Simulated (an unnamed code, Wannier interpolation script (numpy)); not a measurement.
# PdPt: Hall response under strain

How sensitive is the Hall response of PdPt to the lattice?

Calculated with the unnamed code; PBE, plane waves, spinors with spin–orbit coupling; Wannier interpolation.

## Step 1: The structure

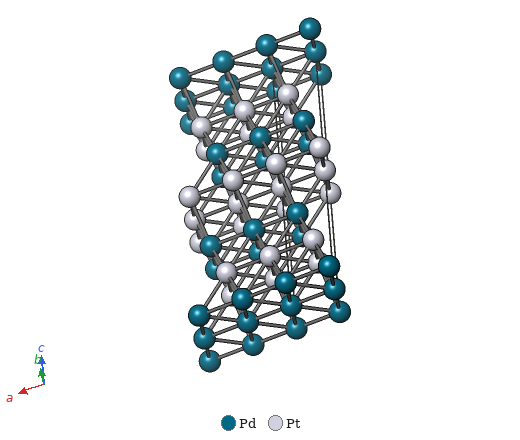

The starting structure, seen from a free direction (palladium blue, platinum light grey). 3×2×1 cells are drawn. This picture shows the conventional cell, with its axes. Some periodic images of atoms are drawn too.

The cell is taken from the Materials Project. The cell comes from a database of computed structures and need not be a phase that has been made.

## Step 2: The state with spin–orbit coupling, the unnamed code

A spin Hall current needs spin–orbit coupling here, so the states are spinors from the start. The run fixes the density and the energy scale for the windows of the Wannier step. A path through the zone is solved too, as a test for the model.

input.yaml

```yaml
crystal:
  lattice:
    - [1.3834012978, 0.7987071117, 4.5603668681]
    - [-1.3834012978, 0.7987071117, 4.5603668681]
    - [0.0, -1.5974142233, 4.5603668681]
  atoms:
    - { symbol: Pd, position: [0.0, 0.0, 0.0] }
    - { symbol: Pt, position: [0.5, 0.5, 0.5] }
kpoints:
  mp_grid: { grid: [9, 9, 9] }
  band_path:
    path:
      - [0.0, 0.0, 0.0]
      - [0.5, 0.5, 0.5]
      - [0.8128837586, 0.1871162414, 0.5]
      - [0.5, -0.1871162414, 0.1871162414]
      - [0.5, 0.0, 0.0]
      - [0.0, 0.0, 0.0]
    npoints: 15
scf:
  occupations: { method: fermi_dirac, width: 0.05 }
  n_extra_bands: 18
  max_iter: 120
hamiltonian:
  xc: pbe
magnetization:
  noncollinear: true
  spin_orbit: true
output:
  write_bands: true
  eigenvalues: true
checkpoint:
  write: ck
```

The run is started by

```sh
$ dft run input.yaml --threads 4 --pin off --max-ram 9216MiB --backend cpu --events-out ev --progress --plain --runs-dir out
```

Numbers of over 12 decimals in the logs are rounded to 6 here.

Output:

```text
[...]
k-point 0: bands = [... 32 lower, 19.9474, 19.9474, 21.0526, 21.0526, 21.3791, 21.3791, 21.4967, 21.4967, ... 14 higher]
  k-point 1: bands = [... 32 lower, 19.7553, 19.7553, 20.0032, 20.0032, 21.1510, 21.1510, 23.4431, 23.4431, ... 14 higher]
  k-point 2: bands = [... 32 lower, 19.5009, 19.5009, 20.2669, 20.2669, 20.8663, 20.8663, 25.3194, 25.3194, ... 14 higher]
  k-point 84: bands = [... 32 lower, 19.5993, 19.5993, 19.8637, 19.8637, 20.5347, 20.5347, 21.0101, 21.0101, ... 14 higher]
[key lines of the parts left out:]
SCF converged after 9 iterations
Magnetization: |M| = 0.0000 μB,  M = (+0.0000, +0.0000, +0.0000) μB
Free energy (F): -19532.685158 eV
Fermi energy:    21.281862 eV
```

Run time: 7.3 s. Hardware: 4 threads of Intel Xeon Platinum 8375C at 2.90GHz (Ice Lake), shared host; peak memory 0.73 GiB.

Read from the output:

```
Fermi energy : 21.28 eV
```

The run, held to time reversal, converged; its Fermi energy lies at 21.28 eV on this program's zero.

## Step 3: Overlaps and projections

Hall sums need up to millions of k-points, far too many to solve directly. Wannier functions carry the Hamiltonian from a coarse mesh to any point. States in the frozen window are kept exactly on the mesh, and the wide outer window gives the s and p orbitals states to project on.

Trial orbitals: Pd 5s, Pd 5p, Pd 4d, Pt 6s, Pt 6p and Pt 5d (36 spinor functions). The windows are counted from the Fermi energy of the run before: outer to 40.7 eV above it, frozen to 3.0 eV.

input.yaml, the sections that differ from step 2:

```yaml
kpoints:
  mp_grid: { grid: [9, 9, 9] }
checkpoint:
  read: ck
output:
  wannier:
    kmesh: [6, 6, 6]
    projections:
      - { species: Pd, l: s, shell: 5 }
      - { species: Pd, l: p, shell: 5 }
      - { species: Pd, l: d, shell: 4 }
      - { species: Pt, l: s, shell: 6 }
      - { species: Pt, l: p, shell: 6 }
      - { species: Pt, l: d, shell: 5 }
    seedname: w
    disentanglement: { window: [12.21, 61.98], frozen_window: [12.21, 24.28] }
# crystal, scf, hamiltonian, magnetization: as in step 2
```

Output:

```text
[...]
Pd: the file doesn't list 5s, so it is added from the neutral free atom; the dataset's partial waves leave at most 7.1e-5 of an orbital's norm unspanned inside its sphere
Pd: the file doesn't list 5p, so it is added from the neutral free atom; the dataset's partial waves leave at most 3.7e-4 of an orbital's norm unspanned inside its sphere
[...]
k-point 0: bands = [... 32 lower, 19.9474, 19.9474, 21.0526, 21.0526, 21.3791, 21.3791, 21.4967, 21.4967, ... 14 higher]
  k-point 1: bands = [... 32 lower, 19.7553, 19.7553, 20.0031, 20.0031, 21.1509, 21.1509, 23.4430, 23.4430, ... 14 higher]
  k-point 2: bands = [... 32 lower, 19.5009, 19.5009, 20.2668, 20.2668, 20.8663, 20.8663, 25.3194, 25.3194, ... 14 higher]
  k-point 84: bands = [... 32 lower, 19.5993, 19.5993, 19.8637, 19.8637, 20.5347, 20.5347, 21.0101, 21.0101, ... 14 higher]
[key lines of the parts left out:]
SCF converged after 3 iterations
Magnetization: |M| = 0.0000 μB,  M = (+0.0000, +0.0000, +0.0000) μB
Free energy (F): -19532.685158 eV
Fermi energy:    21.281829 eV
```

The job ended after 29 s (4 threads; peak memory 1.6 GiB).

The run wrote the overlaps, projections and energies for the next step.

## Step 4: Interpolation on dense meshes

The spin Berry curvature peaks sharply where spin–orbit coupling splits states near the Fermi energy, so the sum is repeated on finer meshes, and a temperature smooths the occupation step.

A script picks the subspace from the projections, lowers the spread by a short descent, and takes spin and orbital operators from the orthonormalised projections. Pairs of states closer than 0.02 eV are damped in the spin and orbital sums (the key broadening serves the optics alone). Meshes are rounded to multiples of the Wannier mesh, and the results are averaged over the point group, which imposes its zeros and equalities. The tops of the windows are set anew from the energies on the Wannier mesh. The key l_leaves_out drops the listed p shells from the orbital operator. 

berry.in

```
seed = w
model = projections
fermi_energy = 21.28186
temperature = 300
threads = 4
electrons = 20
meshes = 18 18 18  36 36 36  54 54 54
reduce_mesh = true
outer_window = 12.21 61.20
frozen_window = 12.21 24.28
subspace_iterations = 15
spread_steps = 150
start = atomic
l_leaves_out = 2 5  # p shells of the metals
broadening = 0.1
bands_file = bands.tsv
path = 0 0 0  0.5 0.5 0.5  0.81288376 0.18711624 0.5  0.5 -0.18711624 0.18711624  0.5 0 0  0 0 0
check_window = 1.5
```

The run is started by

```sh
$ python berry.py berry.in
```

Output:

```text
Wannier interpolation of Berry-phase quantities

 bands 86, functions 36, k-points 216 (6 6 6), neighbours 8
 states in the outer window: 62 to 68; frozen: 20 to 24
 subspace: Omega_I = 29.1266 A^2 after 15 iterations; least singular value of the projections 4.78e-02; spread descent 65 steps; share on the trial orbitals 0.9909
 total spread 46.9647 A^2
   n      centre (A)                     spread (A^2)
   1    0.0000    0.0000    0.0000     1.6341
   2    0.0000    0.0000    0.0000     1.6341
   3    0.0000    0.0000    0.0000     2.1723
   4    0.0000    0.0000    0.0000     2.1723
   5    0.0000    0.0000    0.0000     2.1188
   6    0.0000    0.0000    0.0000     2.1188
[...]
sums are averaged over 24 operations of the point group (12 with time reversal)
 Fermi level of the model for 20 electrons at 300 K: 21.2867 eV (+5 meV from the typed one)

 bands on the path within 1.5 eV of the Fermi level: miss against the run's own, r.m.s. 2.7 meV, largest 20 meV (856 levels)
 model ready after 46 s

 anomalous Hall conductivity at the Fermi level (S/cm)
   mesh            T = 0: yz          zx          xy    |  T: yz          zx          xy       seconds   points summed
   18   18   18          0.0         0.0         0.0  |         0.0         0.0         0.0       6.3      5832
   36   36   36          0.0         0.0         0.0  |         0.0         0.0         0.0       7.3      6912
   54   54   54          0.0         0.0         0.0  |         0.0         0.0         0.0      17.8     18360
 mesh 18 18 18: spin Hall z:xy x:yz y:zx    2114.0    1892.9    1701.5; orbital    1264.6     804.3     193.7; Nernst   0.000   0.000   0.000
 mesh 36 36 36: spin Hall z:xy x:yz y:zx    2164.3    1943.8    1822.5; orbital    1175.7     911.3     172.2; Nernst   0.000   0.000   0.000
 mesh 54 54 54: spin Hall z:xy x:yz y:zx    2222.2    1925.4    1759.0; orbital    1173.8     805.7     183.2; Nernst   0.000   0.000   0.000
 largest part removed by the averaging on the shifted mesh 18 18 18 (noise of model and mesh): ahc 0, shc 57, ohc 80

 at the Fermi level, T = 300 K: states below 19.993, density of states 3.374 /eV a cell
[...]
plasma energies xx yy zz (eV):    6.763    6.763    5.862
[...]
spin Hall conductivity ((hbar/e) S/cm); rows current, columns field
   x       -92.0        0.0        0.0
             0.0       92.0     1925.4
             0.0    -1759.0        0.0
   y         0.0       92.0    -1925.4
            92.0        0.0        0.0
          1759.0        0.0        0.0
   z         0.0     2222.2        0.0
         -2222.2        0.0        0.0
             0.0        0.0        0.0
 orbital (atom-centred) Hall conductivity ((hbar/e) S/cm); rows current, columns field
   x       -46.9        0.0        0.0
             0.0       46.9      805.7
             0.0     -183.2        0.0
   y         0.0       46.9     -805.7
            46.9        0.0        0.0
           183.2        0.0        0.0
   z         0.0     1173.8        0.0
         -1173.8        0.0        0.0
             0.0        0.0        0.0
[...]
done after 78 s
```

Wall time 78 s (4 threads); peak memory 0.98 GiB; 3 min of CPU time.

The model follows the run's bands within 1.5 eV of the Fermi energy to 2.7 meV r.m.s. and 20 meV at worst, inside the 50 and 400 meV that were set as limits.

On the meshes from coarse to fine the spin Hall component z:xy at 300 K reads 2114, 2164 and 2222 (hbar/e) S/cm. The last step changes it by about 3 %, in the same direction as the step before and not much less, so it is still drifting.

T = 300 K, mesh [54, 54, 54]. The spin Hall conductivity by shift of the Fermi energy, zero at the neutral filling; values in (hbar/e) S/cm:

```tsv
shift of the Fermi energy (eV)	z:xy	x:yz	y:zx
-1.50	-221	-243	-264
-1.25	-79.2	32	8.5
-1.00	276	214	228
-0.75	557	430	483
-0.50	1034	832	834
-0.25	2116	1683	1613
0.00	2222	1925	1759
0.25	1696	1387	1279
0.50	1206	865	754
0.75	862	659	535
1.00	607	503	486
1.25	472	429	420
1.50	378	371	363
```

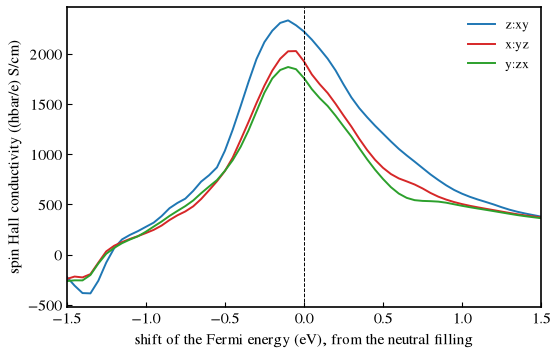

Spin Hall conductivity, plotted against shift of the Fermi energy.

## Step 5: Self-consistent run, the unnamed code

The cell is changed (volume strain -0.060, counted from the unstrained cell), and the chain is run anew.

The cell differs from the one that the last finished run ended in (a 4.832 → 4.733 Å, b 4.832 → 4.733 Å, c 4.832 → 4.733 Å).

input.yaml, the sections that differ from step 3:

```yaml
crystal:
  lattice:
    - [1.35516069, 0.78240239, 4.46727203]
    - [-1.35516069, 0.78240239, 4.46727203]
    - [0.0, -1.56480478, 4.46727203]
  atoms:
    - { symbol: Pd, position: [0.0, 0.0, 0.0] }
    - { symbol: Pt, position: [0.5, 0.5, 0.5] }
kpoints:
  mp_grid: { grid: [9, 9, 9] }
  band_path:
    path:
      - [0.0, 0.0, 0.0]
      - [0.5, 0.5, 0.5]
      - [0.8128837586, 0.1871162414, 0.5]
      - [0.4999999999, -0.1871162412, 0.1871162413]
      - [0.5, 2.0e-10, -1.0e-10]
      - [0.0, 0.0, 0.0]
    npoints: 15
output:
  write_bands: true
  eigenvalues: true
checkpoint:
  write: ck
# scf, hamiltonian, magnetization: as in step 3
```

The run is started by

```sh
$ dft run input.yaml --threads 4 --pin off --max-ram 9216MiB --backend cpu --events-out ev --progress --plain --runs-dir out
```

Output:

```text
[...]
Crystal: 2 atoms, lattice volume = 28.419 Å³
Basis set: ecut = 420 eV, 555 PW (Γ), FFT grids on a1−a3, a2−a3, a3
Bands: 54, of which v1, the nominal top of the filled ones, is band 36 counted from 1 (35 counted from 0)
Symmetry: 12 space group operations + 12 with time reversal
[...]
k-points: 85 of 729
[...]
k-point 0: bands = [... 32 lower, 21.6196, 21.6196, 22.8797, 22.8797, 23.0022, 23.0022, 23.3304, 23.3304, ... 14 higher]
  k-point 1: bands = [... 32 lower, 21.3995, 21.3995, 21.6799, 21.6799, 22.9618, 22.9618, 25.3191, 25.3191, ... 14 higher]
  k-point 2: bands = [... 32 lower, 21.1145, 21.1145, 21.9711, 21.9711, 22.6392, 22.6392, 27.3337, 27.3337, ... 14 higher]
  k-point 84: bands = [... 32 lower, 21.2323, 21.2323, 21.5254, 21.5254, 22.2676, 22.2676, 22.7871, 22.7871, ... 14 higher]
[key lines of the parts left out:]
SCF converged after 9 iterations
Magnetization: |M| = 0.0000 μB,  M = (+0.0000, +0.0000, +0.0000) μB
Free energy (F): -19532.546871 eV
Fermi energy:    23.099271 eV
```

The job ended after 7.1 s (4 threads; peak memory 0.74 GiB).

Numbers from this step:

- Fermi energy: 23.10 eV

The run, held to time reversal, converged; its Fermi energy lies at 23.10 eV on this program's zero.

## Step 6: The Wannier set

The Wannier step is made anew for this run.

Trial orbitals: Pd 5s, Pd 5p, Pd 4d, Pt 6s, Pt 6p and Pt 5d (36 spinor functions). The windows are counted from the Fermi energy of the run before: outer to 42.4 eV above it, frozen to 3.0 eV.

input.yaml, the sections that differ from step 5:

```yaml
kpoints:
  mp_grid: { grid: [9, 9, 9] }
checkpoint:
  read: ck
output:
  wannier:
    kmesh: [6, 6, 6]
    projections:
      - { species: Pd, l: s, shell: 5 }
      - { species: Pd, l: p, shell: 5 }
      - { species: Pd, l: d, shell: 4 }
      - { species: Pt, l: s, shell: 6 }
      - { species: Pt, l: p, shell: 6 }
      - { species: Pt, l: d, shell: 5 }
    seedname: w
    disentanglement: { window: [13.42, 65.51], frozen_window: [13.42, 26.1] }
# crystal, scf, hamiltonian, magnetization: as in step 5
```

Output:

```text
[...]
Crystal: 2 atoms, lattice volume = 28.419 Å³
Basis set: ecut = 420 eV, 555 PW (Γ), FFT grids on a1−a3, a2−a3, a3
Bands: 54, of which v1, the nominal top of the filled ones, is band 36 counted from 1 (35 counted from 0)
Symmetry: 12 space group operations + 12 with time reversal
[...]
k-points: 85 of 729
[...]
k-point 0: bands = [... 32 lower, 21.6196, 21.6196, 22.8797, 22.8797, 23.0022, 23.0022, 23.3304, 23.3304, ... 14 higher]
  k-point 1: bands = [... 32 lower, 21.3995, 21.3995, 21.6799, 21.6799, 22.9618, 22.9618, 25.3191, 25.3191, ... 14 higher]
  k-point 2: bands = [... 32 lower, 21.1145, 21.1145, 21.9711, 21.9711, 22.6392, 22.6392, 27.3337, 27.3337, ... 14 higher]
  k-point 84: bands = [... 32 lower, 21.2323, 21.2323, 21.5254, 21.5254, 22.2675, 22.2675, 22.7871, 22.7871, ... 14 higher]
[key lines of the parts left out:]
SCF converged after 3 iterations
Magnetization: |M| = 0.0000 μB,  M = (+0.0000, +0.0000, +0.0000) μB
Free energy (F): -19532.546871 eV
Fermi energy:    23.099233 eV
```

It took 29 s on 4 threads; peak memory 1.6 GiB.

The run wrote the overlaps, projections and energies for the next step.

## Step 7: Berry-phase sums

The script again builds its own model from the overlaps and sums it.

berry.in

```
seed = w
model = projections
fermi_energy = 23.09927
temperature = 300
threads = 4
electrons = 20
meshes = 18 18 18  36 36 36  54 54 54
reduce_mesh = true
outer_window = 13.42 64.77
frozen_window = 13.42 26.10
subspace_iterations = 15
spread_steps = 150
start = atomic
broadening = 0.05
bands_file = bands.tsv
path = 0 0 0  0.5 0.5 0.5  0.81288376 0.18711624 0.5  0.5 -0.18711624 0.18711624  0.5 2e-10 -1e-10  0 0 0
check_window = 1.5
```

The run is started by

```sh
$ python berry.py berry.in
```

Output:

```text
Wannier interpolation of Berry-phase quantities

 bands 88, functions 36, k-points 216 (6 6 6), neighbours 8
 states in the outer window: 64 to 70; frozen: 20 to 24
 subspace: Omega_I = 28.5992 A^2 after 15 iterations; least singular value of the projections 4.38e-02; spread descent 65 steps; share on the trial orbitals 0.9905
 total spread 46.0212 A^2
   n      centre (A)                     spread (A^2)
   1    0.0000    0.0000    0.0000     1.5913
   2    0.0000    0.0000    0.0000     1.5913
   3    0.0000    0.0000    0.0000     2.1158
   4    0.0000    0.0000    0.0000     2.1158
   5    0.0000    0.0000    0.0000     2.0633
   6    0.0000    0.0000    0.0000     2.0633
[...]
sums are averaged over 24 operations of the point group (12 with time reversal)
 Fermi level of the model for 20 electrons at 300 K: 23.1038 eV (+5 meV from the typed one)

 bands on the path within 1.5 eV of the Fermi level: miss against the run's own, r.m.s. 3.4 meV, largest 23 meV (776 levels)
 model ready after 44 s

 anomalous Hall conductivity at the Fermi level (S/cm)
   mesh            T = 0: yz          zx          xy    |  T: yz          zx          xy       seconds   points summed
   18   18   18          0.0         0.0         0.0  |         0.0         0.0         0.0       5.4      5832
   36   36   36          0.0         0.0         0.0  |         0.0         0.0         0.0       6.0      6912
   54   54   54          0.0         0.0         0.0  |         0.0         0.0         0.0      15.5     18360
 mesh 18 18 18: spin Hall z:xy x:yz y:zx    2046.4    1984.4    1773.0; orbital     181.1    -294.7    -881.6; Nernst   0.000   0.000   0.000
 mesh 36 36 36: spin Hall z:xy x:yz y:zx    2151.6    2005.0    1811.9; orbital      56.3    -128.7    -778.0; Nernst   0.000   0.000   0.000
 mesh 54 54 54: spin Hall z:xy x:yz y:zx    2169.4    2049.3    1853.4; orbital      69.6    -190.5    -756.3; Nernst   0.000   0.000   0.000
 largest part removed by the averaging on the shifted mesh 18 18 18 (noise of model and mesh): ahc 0, shc 99, ohc 144

 at the Fermi level, T = 300 K: states below 19.992, density of states 3.117 /eV a cell
[...]
plasma energies xx yy zz (eV):    7.474    7.474    6.299
[...]
spin Hall conductivity ((hbar/e) S/cm); rows current, columns field
   x       -74.1        0.0        0.0
             0.0       74.1     2049.3
             0.0    -1853.4        0.0
   y         0.0       74.1    -2049.3
            74.1        0.0        0.0
          1853.4        0.0        0.0
   z         0.0     2169.4        0.0
         -2169.4        0.0        0.0
             0.0        0.0        0.0
 orbital (atom-centred) Hall conductivity ((hbar/e) S/cm); rows current, columns field
   x       -91.7        0.0        0.0
             0.0       91.7     -190.5
             0.0      756.3        0.0
   y         0.0       91.7      190.5
            91.7        0.0        0.0
          -756.3        0.0        0.0
   z         0.0       69.6        0.0
           -69.6        0.0        0.0
             0.0        0.0        0.0
[...]
done after 71 s
```

Wall time 71 s (4 threads); peak memory 1 GiB.

The model follows the run's bands within 1.5 eV of the Fermi energy to 3.4 meV r.m.s. and 23 meV at worst, inside the 50 and 400 meV that were set as limits.

On the meshes from coarse to fine the spin Hall component z:xy at 300 K reads 2046, 2152 and 2169 (hbar/e) S/cm. The last step changes it by under 1 %, so at the Fermi energy the sum has settled for this model.

## Step 8: Self-consistent run, the unnamed code

The cell is changed (axial strain -0.040, counted from the unstrained cell), and the chain is run anew.

The cell differs from the one that the last finished run ended in (a 4.733 → 4.672 Å, b 4.733 → 4.672 Å, c 4.733 → 4.672 Å, α 33.3 → 35.2°, β 33.3 → 35.2°, γ 33.3 → 35.2°).

input.yaml, the sections that differ from step 6:

```yaml
crystal:
  lattice:
    - [1.41192804, 0.81517703, 4.37795219]
    - [-1.41192804, 0.81517703, 4.37795219]
    - [0.0, -1.63035406, 4.37795219]
  atoms:
    - { symbol: Pd, position: [0.0, 0.0, 0.0] }
    - { symbol: Pt, position: [0.5, 0.5, 0.5] }
kpoints:
  mp_grid: { grid: [9, 9, 9] }
  band_path:
    path:
      - [0.0, 0.0, 0.0]
      - [0.5, 0.5, 0.5]
      - [0.8102195748, 0.1897804252, 0.5]
      - [0.5000000007, -0.1897804263, 0.1897804257]
      - [0.5000000002, -7.0e-10, 5.0e-10]
      - [0.0, 0.0, 0.0]
    npoints: 15
output:
  write_bands: true
  eigenvalues: true
checkpoint:
  write: ck
# scf, hamiltonian, magnetization: as in step 6
```

The run is started by

```sh
$ dft run input.yaml --threads 4 --pin off --max-ram 9216MiB --backend cpu --events-out ev --progress --plain --runs-dir out
```

Output:

```text
[...]
Crystal: 2 atoms, lattice volume = 30.233 Å³
Basis set: ecut = 420 eV, 585 PW (Γ), FFT grids on a1−a3, a2−a3, a3
Bands: 54, of which v1, the nominal top of the filled ones, is band 36 counted from 1 (35 counted from 0)
Symmetry: 12 space group operations + 12 with time reversal
[...]
k-points: 85 of 729
[...]
k-point 0: bands = [... 32 lower, 20.0447, 20.0447, 21.2150, 21.2150, 21.6182, 21.6182, 21.9356, 21.9356, ... 14 higher]
  k-point 1: bands = [... 32 lower, 19.9142, 19.9142, 20.0867, 20.0867, 21.2843, 21.2843, 23.8060, 23.8060, ... 14 higher]
  k-point 2: bands = [... 32 lower, 19.6606, 19.6606, 20.3491, 20.3491, 20.9593, 20.9593, 25.7265, 25.7265, ... 14 higher]
  k-point 84: bands = [... 32 lower, 19.3761, 19.3761, 19.7207, 19.7207, 20.4132, 20.4132, 20.9655, 20.9655, ... 14 higher]
[key lines of the parts left out:]
SCF converged after 9 iterations
Magnetization: |M| = 0.0000 μB,  M = (+0.0000, +0.0000, +0.0000) μB
Free energy (F): -19532.648982 eV
Fermi energy:    21.305014 eV
```

Elapsed: 6.7 s, on 4 threads; peak memory 0.73 GiB.

Numbers from this step:

```yaml
fermi_energy: 21.31 eV
```

The run, held to time reversal, converged; its Fermi energy lies at 21.31 eV on this program's zero.

(Part 1 of 2 ends here.)

[Logs and program files are shortened in this print: banners, set-up blocks, solver, clock and traceback lines can be left out without a mark of their own.]

[Logs are printed without paths, hosts, clocks, repeated set-up lines and the standing remarks that a program may print on its own settings, such as how far it seeks lower states.]

[Hosts, paths, dates, database ids (printed as entryN), source tags and the programs' standing remarks are cut or masked in the printed files.]

[Where a cell is said to come from a database of computed structures, the database is the Materials Project.]

[Lattice constants of own cells that a recipe calls measured were typed without a cited source.]
